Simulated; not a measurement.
# Pa: electron–phonon coupling and the meshes behind it

Pa in the tetragonal space group I4/mmm, a = 3.952 Å and c = 3.194 Å. Computed with PBEsol. λ is the coupling constant of electrons and phonons, and the mesh of the coupling is the one on which the scattering of electrons was summed.

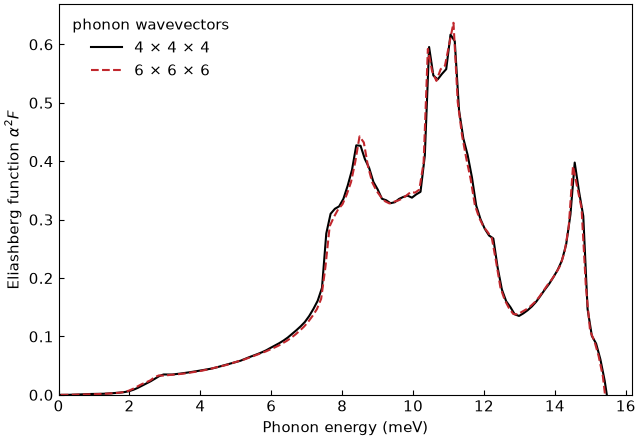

| phonon wavevectors | k-points | mesh of the coupling | λ | mean resistivity at 300 K (μΩ cm) |
| --- | --- | --- | --- | --- |
| 4 × 4 × 4 | 20 × 20 × 20 | 28 × 28 × 28 | 0.610 | 8.47 |
| 6 × 6 × 6 | 24 × 24 × 24 | 40 × 40 × 40 | 0.604 | 8.26 |

From the coarser to the finer set of meshes λ goes from 0.610 to 0.604, a change of 1.0 %. The meshes of electrons and phonons grow together, so the change belongs to both. How far the last value still is from that of endlessly fine meshes can't be read off these runs.

Measured cost of the runs behind these results (DFPT phonons and electron-phonon coupling, PBEsol, Pa, 1 atom, cutoff 420 eV), all on 1 × NVIDIA GB200 (shared by up to 2 runs) with 16 threads of Arm Neoverse V2, shared host:

| k-mesh | q-mesh | dense mesh | wall time |
| --- | --- | --- | --- |
| 20×20×20 | 4×4×4 | 28×28×28 | 3.8 min |
| 24×24×24 | 6×6×6 | 40×40×40 | 17 min |
